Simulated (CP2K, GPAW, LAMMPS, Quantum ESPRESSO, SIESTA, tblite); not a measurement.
## Running amorphous carbon (123 atoms) with GPAW

Aim: run amorphous carbon (123 atoms) in GPAW and see how near its forces come to a plane-wave reference.

Method: the method is named at each step, in GPAW 26.7.0.

**1. Starting point**

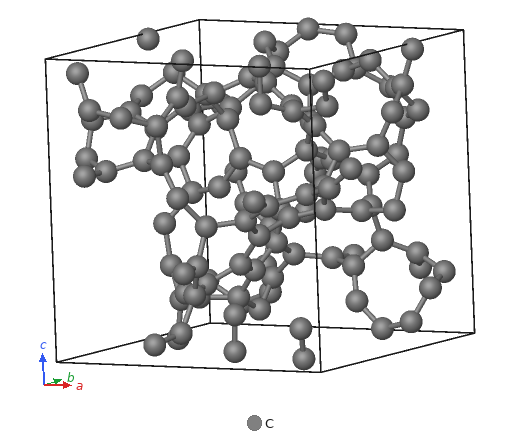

The starting structure, seen slightly off an axis (carbon grey). Bonds to atoms that aren't drawn are left out. Some periodic images of atoms are drawn too.

The cell holds 123 atoms: 123 C. Its edges and angles: a = 11.143 Å, b = 11.143 Å, c = 11.143 Å, α = 90.0°, β = 90.0°, γ = 90.0°. 123 atoms (123 C) placed at random at 1.77 g/cm³, melted at 6000 K for 10 ps at fixed volume with the LCBOP (Los and Fasolino, Phys. Rev. B 68, 024107 (2003)). Quenched from 6000 K to 500 K at 120 K/ps and fixed volume, held 5 ps, then minimised at fixed cell.

The yardstick, on the same geometry:

| Property | Result |
| --- | --- |
| method | Kohn-Sham DFT, PBE, SSSP efficiency 1.3.0 pseudopotentials, plane waves (Quantum ESPRESSO 7.5); sssp-pbe-1.3.0-efficiency, cutoffs 45/360 Ry, Γ point |
| r.m.s. force component | 1.346 eV/Å |
| longest force | 5.589 eV/Å |
| pressure | -9.254 GPa |
| time | 2.8 min on 4 MPI ranks of Arm Neoverse V1, shared host |
| CPU time | 11 min |

**2. PBE, LCAO dzp, h 0.2 Å**

Method: Kohn-Sham DFT, PBE, PAW, atomic orbitals (dzp).

run.py reads:

```python
import numpy as np
from ase.io import read
from gpaw import GPAW, FermiDirac
from ase.parallel import parprint as print

atoms = read("structure.xyz")
atoms.calc = GPAW(
    mode="lcao",
    basis="dzp",
    h=0.2,
    xc="PBE",
    kpts={"size": (1, 1, 1), "gamma": True},
    occupations=FermiDirac(0.05),
    maxiter=200,
    symmetry={"point_group": False},
    txt="gpaw.txt",
)
energy = atoms.get_potential_energy(force_consistent=True)
forces = atoms.get_forces()
print(f"energy {energy:.6f} eV")
print("forces (eV/A)")
for i, (a, f) in enumerate(zip(atoms, forces)):
    print(f"{i:4d} {a.symbol:2s} {f[0]:10.5f} {f[1]:10.5f} {f[2]:10.5f}")
print(f"Fermi level {atoms.calc.get_fermi_level():.4f} eV")
for k in range(len(atoms.calc.get_ibz_k_points())):
    for s in range(atoms.calc.get_number_of_spins()):
        e = atoms.calc.get_eigenvalues(kpt=k, spin=s)
        n = np.searchsorted(e, atoms.calc.get_fermi_level())
        print(f"k {k} spin {s} levels about the Fermi level:", np.round(e[max(n - 6, 0):n], 4).tolist(), "|", np.round(e[n:n + 6], 4).tolist())
```

structure.xyz reads:

```xyz
123
Lattice="11.14320 0.00000 0.00000 0.00000 11.14320 0.00000 0.00000 0.00000 11.14320" Properties=species:S:1:pos:R:3 pbc="T T T"
C 6.30627 7.78497 6.99659
C 0.80153 5.44590 9.11536
C 5.25146 7.17265 3.66099
C 10.37911 7.91524 0.80833
C 8.61124 4.97700 6.10959
C 4.53227 8.09353 10.86885
C 1.80910 6.13857 9.91544
C 5.17914 4.66265 3.16979
C 3.56371 3.85477 9.04293
C 7.98522 1.03353 6.02112
C 9.80824 1.08691 0.31335
C 1.39401 11.01650 5.61818
C 1.07888 4.11251 8.68947
C 3.02527 6.31652 9.13174
C 2.92810 7.16931 5.60770
C 9.00616 8.17565 0.48005
C 3.80429 1.33841 8.62941
C 2.62968 8.68913 8.31227
C 0.86460 7.84671 6.57772
C 6.37280 9.26122 2.85756
C 4.27275 9.44264 10.31894
C 8.88213 10.53868 7.92326
C 10.19135 6.30761 7.49269
C 6.38940 3.08243 5.01043
C 8.09442 5.90155 5.12231
C 4.56437 2.33205 2.31177
C 11.04269 8.26157 2.03230
C 7.55788 0.07555 1.98360
C 2.04210 10.54693 4.54977
C 2.79204 10.78695 1.27935
C 5.72159 6.71957 4.93577
C 6.42762 10.69948 2.75906
C 0.04647 3.13815 8.50806
C 10.86406 1.43926 10.50492
C 10.65635 7.44823 9.58393
C 3.17681 10.33487 3.75180
C 9.55529 9.94709 3.05012
C 0.27334 9.79487 8.01452
C 8.03090 8.06924 1.47480
C 0.19189 10.75820 1.63192
C 4.36724 2.41440 10.91354
C 10.02453 2.99407 6.33625
C 7.89117 9.46013 5.93554
C 8.43574 1.00534 11.03021
C 5.26238 2.15387 4.87693
C 10.10599 0.44027 1.51715
C 0.74827 7.21723 2.64963
C 7.49235 4.81442 9.05396
C 7.61894 8.62863 2.68351
C 7.78843 5.93609 8.18111
C 5.27274 7.12173 6.25680
C 10.86117 6.31006 8.73972
C 4.91393 10.59317 11.03522
C 10.79832 7.06869 6.45916
C 5.41203 7.19884 10.11758
C 5.11573 1.65209 3.47178
[... 63 atom lines left out ...]
C 10.00303 9.61346 8.35818
C 4.92050 6.08107 2.76663
C 7.32732 0.37898 0.58959
C 3.37840 9.76880 9.16584
```

On the command line:

```console
$ OMP_NUM_THREADS=1 mpirun -np 2 gpaw python run.py > output.txt
```

Numbers of over 12 decimals in the logs are rounded to 6 here.

The program printed:

```text
energy -988.796889 eV
forces (eV/A)
   0 C     1.12259   -0.60638    1.24342
   1 C    -0.09894    0.44061    0.44941
   2 C    -0.03590   -1.51085   -0.91227
   3 C     1.24562    0.37040   -0.42260
   4 C    -0.09789   -0.88098   -1.64579
   5 C    -0.22337   -1.18288    1.03641
   6 C    -0.08360    0.39106    1.47168
   7 C    -0.66716    0.78039    1.52998
   8 C     1.01510    2.34691    0.04496
   9 C     0.31121   -0.24096    0.45329
  10 C    -0.19239    0.79385    0.34418
  11 C     2.46024   -1.85699   -3.89814
  12 C     1.51493   -0.05386   -1.35873
  13 C     1.09300    1.90837   -2.55825
  14 C    -1.08028    0.13501    0.22892
  15 C    -0.29660    0.38881   -0.28546
  16 C     0.00657    0.55022    0.16525
  17 C    -1.38456    1.02768   -0.59027
  18 C    -0.05587   -0.94871   -0.27271
  19 C    -2.39065   -0.25726    0.60705
  20 C    -0.79534    0.79867   -1.91172
  21 C     0.16695   -0.25644   -0.74173
  22 C    -0.76483    0.67904   -1.86775
  23 C     0.09508   -0.22406   -0.15671
[...]
115 C    -0.37739   -2.41041   -0.27103
 116 C    -0.33710   -1.97739    0.58649
 117 C    -2.91435   -1.51008   -0.24418
 118 C    -0.88587    1.83391    0.84698
 119 C    -0.20407   -0.86248   -0.77568
 120 C     0.62187   -1.49292    0.35246
 121 C     1.02935    0.53580    0.19438
 122 C     0.40713   -1.15399    0.37777
Fermi level 3.6072 eV
k 0 spin 0 levels about the Fermi level: [3.3305, 3.3886, 3.442, 3.5107, 3.5415, 3.5627] | [3.6111, 3.7057, 3.7429, 3.8161, 3.8834, 4.0479]
```

gpaw.txt:

```text
Input parameters:
  mode=LCAO(),
  basis={'default': 'dzp'},
  h=0.2,
  kpts=MonkhorstPack(size=(1, 1, 1), gamma=True),
  maxiter=200,
  occupations=Occupations(name='fermi-dirac', width=0.05, fixmagmom=False),
  symmetry=Symmetry(point_group=False),
  xc=XC(name='PBE')
Unit cell  # Å
| periodic |         x |         y |         z |   lengths |    angles |
|----------|-----------|-----------|-----------|-----------|-----------|
|      yes | 11.143200 |  0.000000 |  0.000000 | 11.143200 | 90.000000 |
|      yes |  0.000000 | 11.143200 |  0.000000 | 11.143200 | 90.000000 |
|      yes |  0.000000 |  0.000000 | 11.143200 | 11.143200 | 90.000000 |
Number of symmetries: 1
Symmetry operations  # r_c * U_cc + t_c -> r_c
|   | kind |            matrix            |
|---|------|------------------------------|
| 0 |  E   |  1, 0, 0,  0, 1, 0,  0, 0, 1 |
BZ-sampling:
  Number of BZ points: 1
  Number of IBZ points: 1
  Monkhorst-Pack size: [1, 1, 1]
  Monkhorst-Pack shift: [0, 0, 0]
[... lines left out ...]
  Fermi-Dirac:
    width: 0.0500  # eV
FastPoissonSolver using
    Stencil: 6*3+1=19 point O(h^6) finite-difference Laplacian
xc functional:
  name: PBE with 2 nearest neighbor stencil
interpolation: tri-quintic # 5. degree polynomial
convergence criteria:
- Maximum [total energy] change in last 3 cyles: 0.0005 eV / valence electron
- Maximum integral of absolute [dens]ity change: 0.0001 electrons / valence electron
- Maximum integral of absolute [eigenst]ate change: 4e-08 eV^2 / valence electron
maximum number of iterations: 200
SCF iterations
|iter     |      energy | eigst |  dens |
|---------|-------------|-------|-------|
|iter:   1|-1000.520912 |      c|       |
|iter:   2| -997.743126 |      c| -0.95 |
|iter:   3|-1061.269694 |      c| -0.98 |
|iter:   4|-1045.893415 |      c| -0.92 |
|iter:   5|-1003.690810 |      c| -0.93 |
|iter:   6| -992.774304 |      c| -1.26 |
|iter:   7| -989.452375 |      c| -1.49 |
|iter:   8| -989.679763 |      c| -1.72 |
|iter:   9| -988.955168 |      c| -1.77 |
|iter:  10| -989.003127 |      c| -1.91 |
|iter:  11| -988.822386c|      c| -1.95 |
|iter:  12| -988.713829 |      c| -2.12 |
|iter:  13| -988.664003c|      c| -2.35 |
|iter:  14| -988.645635c|      c| -2.58 |
[...]
|iter:  20| -988.638572c|      c| -3.59 |
|iter:  21| -988.638561c|      c| -3.93 |
|iter:  22| -988.638507c|      c| -4.11c|
Converged in 22 steps
Energy contributions relative to reference atoms: (reference = -126398.258204)
Energy contributions:
  Kinetic:         500.377169
  Coulomb:        -554.596372
  Zero:             14.106827
  External:          0.000000
  Xc:             -948.367750
  Entropy:          -0.316763
  Spinorbit:         0.000000
  ----------------------------
  Free energy:    -988.796889
  Extrapolated:   -988.638507
dipole moment: (18.549600, 89.897261, 55.748112)  # |e|*Ang
Fermi level: 3.607
Eigenvalues  # (at kpt = [0.000, 0.000, 0.000])
| band index |      eig [eV] | occ [0-2] |
|------------|---------------|-----------|
|          0 |       -15.520 |     2.000 |
|        ... |               |           |
|        238 |         3.241 |     1.999 |
|        239 |         3.270 |     1.998 |
[...]
|        253 |         4.180 |     0.000 |
|        ... |               |           |
|        299 |         8.048 |     0.000 |
Gap: 0.048 eV
Transition (v -> c):
  (s=0, k=0, n=245, [0.00, 0.00, 0.00]) -> (s=0, k=0, n=246, [0.00, 0.00, 0.00])
No difference between direct/indirect transitions
```

Hardware: 2 MPI ranks of Arm Neoverse V1, shared host.

Banners, paths, timers and routine set-up lines are dropped from the logs unmarked, and long logs keep their key lines alone; longer cuts are marked.

Numbers from this run, and their distance from the reference:

```
r.m.s. force component                           : 1.354 eV/Å
r.m.s. difference of force components            : 117.9 meV/Å
longest difference of force vectors              : 502.3 meV/Å
force difference over r.m.s. force               : 8.764 %
slope of forces against the reference's          : 1.002
correlation of force components                  : 0.9962
spacing of highest filled and lowest empty level : 0.0484 eV
```

Levels nearest the highest filled one (eV from it): -0.23, -0.17, -0.12, -0.05, -0.02, 0.00, 0.05, 0.14, 0.18, 0.25, 0.32, 0.49.

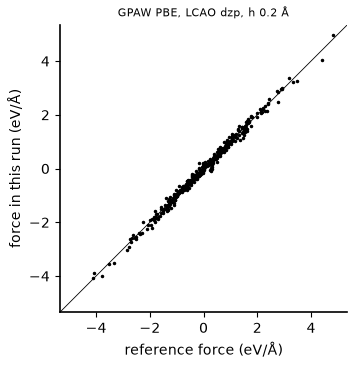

Force components against those of the reference; the line marks equality.

A closer look about C120, picked at random: 10 atoms, nearest first, numbered in the order of the input, with positions taken from that point.

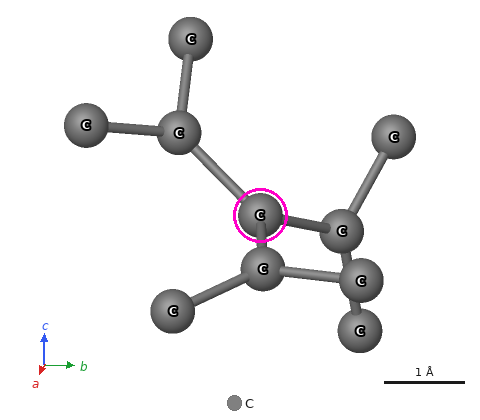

The atoms of the table, within 2.7 Å (arrows a, b, c point along x, y, z); some may hide others; the central atom is ringed.

| atom | x | y | z | distance (Å) | Fx | Fy | Fz (eV/Å) |
| --- | --- | --- | --- | --- | --- | --- | --- |
| C120 | 0.00 | 0.00 | 0.00 | 0.00 | -0.20 | -0.86 | -0.78 |
| C62 | -0.25 | -1.08 | 0.96 | 1.46 | 0.00 | 1.06 | -0.72 |
| C38 | 1.41 | 0.18 | -0.34 | 1.47 | -1.57 | -2.26 | -0.28 |
| C22 | -1.12 | 0.93 | -0.43 | 1.52 | 0.17 | -0.26 | -0.74 |
| C101 | 1.99 | 1.48 | -0.29 | 2.50 | 0.62 | 1.95 | -1.68 |
| C59 | -2.00 | 1.47 | 0.60 | 2.56 | -1.86 | -0.55 | 1.91 |
| C57 | -1.32 | -1.06 | 1.92 | 2.56 | 1.61 | -0.80 | 0.60 |
| C35 | 0.65 | -2.17 | 1.23 | 2.57 | 0.61 | -0.89 | 0.21 |
| C100 | 2.39 | -0.86 | -0.70 | 2.63 | 2.21 | 0.17 | 1.55 |
| C74 | -1.61 | 1.14 | -1.83 | 2.69 | -0.49 | 4.96 | -1.65 |

Atoms are counted from 1 here, from 0 in the log.

Forces lie 8.8 % from the reference's.

**3. PBE, plane waves 450 eV**

Method: Kohn-Sham DFT, PBE, PAW, plane waves.

run.py: that of step 2 with these lines changed.

```diff
@@ -2,3 +2,3 @@
 from ase.io import read
-from gpaw import GPAW, FermiDirac
+from gpaw import GPAW, FermiDirac, PW
 from ase.parallel import parprint as print
@@ -7,5 +7,3 @@
 atoms.calc = GPAW(
-    mode="lcao",
-    basis="dzp",
-    h=0.2,
+    mode=PW(450),
     xc="PBE",
@@ -15,2 +13,3 @@
     symmetry={"point_group": False},
+    nbands=292,
     txt="gpaw.txt",
@@ -23,2 +22,6 @@
     print(f"{i:4d} {a.symbol:2s} {f[0]:10.5f} {f[1]:10.5f} {f[2]:10.5f}")
+stress = -atoms.get_stress(voigt=False) * 160.21766
+print("stress (GPa, compression positive)")
+for row in stress:
+    print(" ".join(f"{x:10.4f}" for x in row))
 print(f"Fermi level {atoms.calc.get_fermi_level():.4f} eV")
```

structure.xyz is that of step 2.

The program printed:

```text
energy -1014.247290 eV
forces (eV/A)
   0 C     1.06365   -0.61264    1.15852
   1 C    -0.04578    0.39862    0.39520
   2 C     0.02668   -1.58474   -0.92673
   3 C     1.31969    0.41710   -0.48379
   4 C    -0.12699   -0.80825   -1.56763
   5 C    -0.16970   -1.17337    1.06006
   6 C    -0.12516    0.39140    1.29425
   7 C    -0.79832    0.73011    1.44300
   8 C     0.88313    2.27249   -0.01713
   9 C     0.33410   -0.25524    0.49095
  10 C    -0.23890    0.60665    0.44277
  11 C     2.74904   -1.79550   -4.02839
[...]
118 C    -0.92830    1.66170    0.81082
 119 C    -0.07963   -0.94034   -0.68889
 120 C     0.49753   -1.33176    0.40939
 121 C     1.16779    0.38633    0.19428
 122 C     0.41603   -1.06441    0.49060
stress (GPa, compression positive)
  -12.2262     3.2595     0.6425
    3.2595   -10.7883     2.0746
    0.6425     2.0746   -12.7881
Fermi level 3.6053 eV
k 0 spin 0 levels about the Fermi level: [3.3263, 3.3848, 3.44, 3.507, 3.5443, 3.5606] | [3.6099, 3.6984, 3.7394, 3.8148, 3.8794, 4.045]
```

gpaw.txt:

```text
Input parameters:
  mode=PW(ecut=450.000000),
  kpts=MonkhorstPack(size=(1, 1, 1), gamma=True),
  maxiter=200,
  nbands=292,
  occupations=Occupations(name='fermi-dirac', width=0.05, fixmagmom=False),
  symmetry=Symmetry(point_group=False),
  xc=XC(name='PBE')
[... lines left out ...]
  Converge bands: occupied
[... lines left out ...]
  Fermi-Dirac:
[... lines left out ...]
convergence criteria:
- Maximum [total energy] change in last 3 cyles: 0.0005 eV / valence electron
[... lines left out ...]
Converged in 25 steps
[... lines left out ...]
  Free energy:   -1014.247290
[... lines left out ...]
Fermi level: 3.605
[... lines left out ...]
|------------|---------------|-----------|
|          0 |       -15.467 |     2.000 |
|        ... |               |           |
|        238 |         3.233 |     1.999 |
|        239 |         3.265 |     1.998 |
[...]
|        ... |               |           |
[...]
Gap: 0.049 eV
Transition (v -> c):
  (s=0, k=0, n=245, [0.00, 0.00, 0.00]) -> (s=0, k=0, n=246, [0.00, 0.00, 0.00])
No difference between direct/indirect transitions
Stress tensor  # eV/Ang^3
|         x |         y |         z |
|-----------|-----------|-----------|
[...]
| -0.020344 |  0.067335 | -0.012949 |
| -0.004010 | -0.012949 |  0.079817 |
```

Compared with the plane-wave run:

- r.m.s. force component: 1.34 eV/Å
- r.m.s. difference of force components: 7.533 meV/Å
- longest difference of force vectors: 44.39 meV/Å
- force difference over r.m.s. force: 0.5598 %
- slope of forces against the reference's: 0.9957
- correlation of force components: 1
- spacing of highest filled and lowest empty level: 0.0493 eV
- pressure: -11.93 GPa
- pressure difference: -2.68 GPa

Against the first run (8.8 %), the force difference from the reference is 0.56 %.

**4. LDA, LCAO dzp, h 0.2 Å**

Method: Kohn-Sham DFT, LDA, PAW, atomic orbitals (dzp).

run.py: that of step 3 with these lines changed.

```diff
@@ -2,3 +2,3 @@
 from ase.io import read
-from gpaw import GPAW, FermiDirac, PW
+from gpaw import GPAW, FermiDirac
 from ase.parallel import parprint as print
@@ -7,4 +7,6 @@
 atoms.calc = GPAW(
-    mode=PW(450),
-    xc="PBE",
+    mode="lcao",
+    basis="dzp",
+    h=0.2,
+    xc="LDA",
     kpts={"size": (1, 1, 1), "gamma": True},
@@ -13,3 +15,2 @@
     symmetry={"point_group": False},
-    nbands=292,
     txt="gpaw.txt",
@@ -22,6 +23,2 @@
     print(f"{i:4d} {a.symbol:2s} {f[0]:10.5f} {f[1]:10.5f} {f[2]:10.5f}")
-stress = -atoms.get_stress(voigt=False) * 160.21766
-print("stress (GPa, compression positive)")
-for row in stress:
-    print(" ".join(f"{x:10.4f}" for x in row))
 print(f"Fermi level {atoms.calc.get_fermi_level():.4f} eV")
```

structure.xyz is that of step 3.

The program printed:

```text
energy -1092.440729 eV
forces (eV/A)
   0 C     1.09362   -0.59193    1.16069
   1 C    -0.05219    0.51289    0.41269
   2 C    -0.02409   -1.50371   -0.93434
   3 C     1.28338    0.42308   -0.46019
   4 C    -0.09759   -0.81640   -1.58415
   5 C    -0.17358   -1.15681    0.98454
[...]
120 C     0.48796   -1.48812    0.40684
 121 C     1.12450    0.39618    0.14475
 122 C     0.31497   -1.09817    0.43052
Fermi level 3.3142 eV
k 0 spin 0 levels about the Fermi level: [3.0435, 3.0969, 3.1524, 3.2157, 3.2589, 3.2698] | [3.3153, 3.4033, 3.4487, 3.5228, 3.5944, 3.7476]
```

gpaw.txt:

```text
Input parameters:
  mode=LCAO(),
  basis={'default': 'dzp'},
  h=0.2,
  kpts=MonkhorstPack(size=(1, 1, 1), gamma=True),
  maxiter=200,
  occupations=Occupations(name='fermi-dirac', width=0.05, fixmagmom=False),
[... lines left out ...]
  Fermi-Dirac:
[... lines left out ...]
convergence criteria:
- Maximum [total energy] change in last 3 cyles: 0.0005 eV / valence electron
[... lines left out ...]
Converged in 22 steps
[... lines left out ...]
  Free energy:   -1092.440729
[... lines left out ...]
Fermi level: 3.314
[... lines left out ...]
|        ... |               |           |
|        238 |         2.960 |     1.998 |
|        239 |         2.988 |     1.997 |
[...]
|        253 |         3.879 |     0.000 |
|        ... |               |           |
|        299 |         7.731 |     0.000 |
Gap: 0.046 eV
Transition (v -> c):
  (s=0, k=0, n=245, [0.00, 0.00, 0.00]) -> (s=0, k=0, n=246, [0.00, 0.00, 0.00])
No difference between direct/indirect transitions
```

Against the reference:

| Property | Result |
| --- | --- |
| r.m.s. force component | 1.331 eV/Å |
| r.m.s. difference of force components | 90.65 meV/Å |
| longest difference of force vectors | 490.5 meV/Å |
| force difference over r.m.s. force | 6.736 % |
| slope of forces against the reference's | 0.9866 |
| correlation of force components | 0.9978 |
| spacing of highest filled and lowest empty level | 0.0455 eV |

Against the first run (8.8 %), the force difference from the reference is 6.7 %; another functional landing nearer a PBE reference means that errors partly cancel.

(Continued in part 2 of 2.)

[Also dropped from logs without a mark: logging warnings of Python, and SIESTA's first energy breakdown and zero terms.]

[Logs are printed without paths, hosts, clocks, repeated set-up lines and the standing remarks that a program may print on its own settings, such as how far it seeks lower states.]

[Hosts, paths, dates, database ids (printed as entryN), source tags and the programs' standing remarks are cut or masked in the printed files.]
